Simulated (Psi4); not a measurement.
# wB97X/cc-pVTZ run of CH3Br (bromomethane)

Aim: the vertical ionisation energy of CH3Br (bromomethane) at wB97X/cc-pVTZ, from 2 runs. 

The results are computed with Psi4 1.11.

1 further run of the same task is left out (set aside as unsound or not needed).

**The experiment to reproduce.**

From NIST CCCBDB, for the gas: dipole moment 1.81 D.

The runs below are set against these values where they give the same quantity.

### 1 Starting point

CH3Br: 5 atoms, total charge 0, spin state singlet. SMILES: `CBr`. The shape is that of a PBE0-D4/def2-TZVP optimisation.

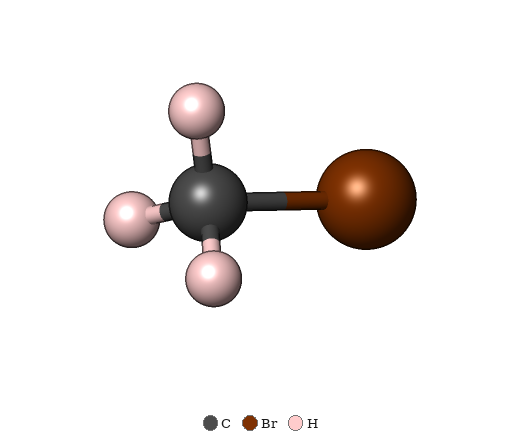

The structure, seen from a chosen angle (carbon dark grey, bromine brown, hydrogen pink).

### 2 Energy and forces at wB97X/cc-pVTZ

ch3br.dat reads:

```
memory 1600 MB

molecule {
  C
  Br 1 r2
  H 1 r3 2 a3
  H 1 r4 3 a4 2 d4
  H 1 r5 4 a5 3 d5

  r2 = 1.932518
  r3 = 1.086124
  a3 = 107.96889
  r4 = 1.086087
  a4 = 110.92702
  d4 = 118.1162
  r5 = 1.085947
  a5 = 110.92842
  d5 = -123.76017
  symmetry c1
  no_reorient
  no_com
}

set {
  basis cc-pVTZ
  puream true
  e_convergence 1e-09
  d_convergence 1e-08
  scf_type pk
  dft_radial_points 99
  dft_spherical_points 590
}

e_tot, wfn = gradient('wb97x', return_wfn=True)
oeprop(wfn, 'WIBERG_LOWDIN_INDICES', 'LOWDIN_CHARGES', 'DIPOLE')
```

Run with:

```sh
$ psi4 -i ch3br.dat -o ch3br.out -n 1
```

ch3br.out, cut to the lines that bear on the results:

```text
[...]
  Running in c1 symmetry.
[...]
  Nuclear repulsion =   89.459743713865947
[...]
  Multiplicity = 1
[...]
  Nalpha       = 22
  Nbeta        = 22
[...]
    Number of basis functions: 115
[...]
   @RKS iter   1: -2613.91272194221165   -1.59161e+00   9.45670e-03 DIIS/ADIIS
[...]
   @RKS iter  10: -2614.14426312500746    1.36424e-12   1.76117e-09 DIIS
[...]
    Orbital Energies [Eh]
    ---------------------
    Doubly Occupied:
       1A   -482.629885     2A    -62.507430     3A    -56.324294
       4A    -56.320462     5A    -56.320462     6A    -10.312827
       7A     -8.782902     8A     -6.615513     9A     -6.603221
      10A     -6.603221    11A     -2.740567    12A     -2.737232
      13A     -2.737232    14A     -2.727557    15A     -2.727557
      16A     -0.938701    17A     -0.795089    18A     -0.557218
      19A     -0.557190    20A     -0.486487    21A     -0.379279
      22A     -0.379275
[...]
  @RKS Final Energy: -2614.14426312500746
   => Energetics <=
    Nuclear Repulsion Energy =             89.4597437138659473
    One-Electron Energy =               -3813.4037348901597397
    Two-Electron Energy =                1186.5622990746760479
    DFT Exchange-Correlation Energy =     -76.7625710233896683
    Empirical Dispersion Energy =           0.0000000000000000
    VV10 Nonlocal Energy =                  0.0000000000000000
    Total Energy =                      -2614.1442631250074555
[...]
  -Total Gradient:
     Atom            X                  Y                   Z
    ------   -----------------  -----------------  -----------------
       1        0.000086926239    -0.000072047224    -0.000670476016
       2       -0.000003404962     0.000002426879     0.000681218389
       3        0.000002886348     0.001561965585    -0.000015775869
       4       -0.001325611298    -0.000770419280    -0.000015498922
       5        0.001249565130    -0.000724277266     0.000011241310
[...]
 Multipole Moments:
 ------------------------------------------------------------------------------------
     Multipole            Electronic (a.u.)      Nuclear  (a.u.)        Total (a.u.)
 ------------------------------------------------------------------------------------
 L = 1.  Multiply by 2.5417464519 to convert [e a0] to [Debye]
 Dipole X            :          0.0001980           -0.0002055           -0.0000075
 Dipole Y            :         -0.0001364            0.0001408            0.0000044
 Dipole Z            :          7.4212068           -8.1730850           -0.7518782
 Magnitude           :                                                    0.7518782
[...]
```

It took 1.8 min on 1 thread of AMD EPYC 9R45 (Zen 5), shared host; peak memory 1.6 GiB.

### 3 The doublet cation, same level

ch3br.xyz reads:

```xyz
5
CH3Br
C     -0.106300     0.123600     0.088400
Br     1.001100    -1.164400    -0.833200
H      0.516500     0.973700     0.351300
H     -0.506300    -0.354100     0.978000
H     -0.905000     0.421200    -0.584500
```

run_ase.py reads:

```python
import numpy as np
from ase.calculators.psi4 import Psi4
from ase.io import read

atoms = read('ch3br.xyz')
calc = Psi4(atoms=atoms, method='wb97x', basis='cc-pVTZ', memory='1600MB', num_threads=1, charge=1, multiplicity=2, label='psi4-calc', reference='uks')
calc.psi4.set_options({'puream': True, 'e_convergence': 1e-09, 'd_convergence': 1e-08, 'scf_type': 'pk', 'dft_radial_points': 99, 'dft_spherical_points': 590, 'maxiter': 200})
atoms.calc = calc

forces = atoms.get_forces()
print(f'energy: {atoms.get_potential_energy():.6f} eV')
print('forces / eV A^-1')
print(np.round(forces, 5))
```

Run with:

```sh
$ python run_ase.py
```

psi4-calc.dat, cut to the lines that bear on the results:

```text
[...]
  Running in c1 symmetry.
[...]
  Nuclear repulsion =   89.459743213779106
[...]
  Multiplicity = 2
[...]
  Nalpha       = 22
  Nbeta        = 21
[...]
    Number of basis functions: 115
[...]
   @UKS iter   1: -2613.59582560520130   -1.27471e+00   8.39485e-03 ADIIS/DIIS
[...]
   @UKS iter  13: -2613.75550442390750   -2.27374e-12   4.73830e-09 DIIS
[...]
   @S^2 Observed:                7.533949298E-01
[...]
  @UKS Final Energy: -2613.75550442390750
   => Energetics <=
    Nuclear Repulsion Energy =             89.4597432137791060
    One-Electron Energy =               -3798.9942069010749037
    Two-Electron Energy =                1172.3900833447348759
    DFT Exchange-Correlation Energy =     -76.6111240813467020
    Empirical Dispersion Energy =           0.0000000000000000
    VV10 Nonlocal Energy =                  0.0000000000000000
    Total Energy =                      -2613.7555044239074959
[...]
 Multipole Moments:
 ------------------------------------------------------------------------------------
     Multipole            Electronic (a.u.)      Nuclear  (a.u.)        Total (a.u.)
 ------------------------------------------------------------------------------------
 L = 1.  Multiply by 2.5417464519 to convert [e a0] to [Debye]
 Dipole X            :          4.0728783           -4.6833051           -0.6104269
 Dipole Y            :         -4.7205949            5.4472597            0.7266647
 Dipole Z            :         -3.3600604            3.8978624            0.5378020
 Magnitude           :                                                    1.0908224
[...]
  -Total Gradient:
     Atom            X                  Y                   Z
    ------   -----------------  -----------------  -----------------
       1        0.010869016845    -0.001634284402     0.010639636238
       2        0.003385599991    -0.005673234887    -0.005918863499
       3       -0.007891646510     0.000450330190    -0.002320188298
       4       -0.004471952579     0.004952524474    -0.004552210663
       5       -0.001899551071     0.001910835212     0.002143296104
[...]
```

The script printed:

```text
energy: -71123.910004 eV
forces / eV A^-1
[[-0.55891  0.08404 -0.54711]
 [-0.17409  0.29173  0.30436]
 [ 0.4058  -0.02316  0.11931]
 [ 0.22996 -0.25467  0.23408]
 [ 0.09768 -0.09826 -0.11021]]
```

Run time: 1.7 min. Hardware: 1 thread of AMD EPYC 9R45 (Zen 5), shared host; peak memory 1.7 GiB.

### 4 Outcome

At wB97X/cc-pVTZ:

| quantity | value |
| --- | --- |
| singlet CH3Br: total energy | -2614.14426 Eh |
| singlet CH3Br: dipole moment | 1.91 D |
| singlet CH3Br: HOMO energy | -10.32 eV |
| singlet CH3Br: LUMO energy | 2.23 eV |
| singlet CH3Br: HOMO–LUMO gap | 12.55 eV |
| singlet CH3Br: largest force on an atom | 0.080 eV/Å |
| doublet cation: total energy | -2613.75550 Eh |
| doublet cation: HOMO energy (highest over α and β) | -18.24 eV |
| doublet cation: LUMO energy (lowest over α and β) | -10.99 eV |
| doublet cation: ⟨S²⟩ | 0.753 |
| doublet cation: largest force on an atom | 0.787 eV/Å |
| vertical ionisation energy (to the doublet cation) | 10.579 eV |

In words: The vertical ionisation energy comes to 10.58 eV (1021 kJ/mol). −ε(HOMO) before ionisation, 10.32 eV, is 0.26 eV below this ionisation energy. At wB97X/cc-pVTZ: Experiment gives 1.81 D for the dipole moment (NIST CCCBDB), so the computed value is 0.10 D (6 %) too high.
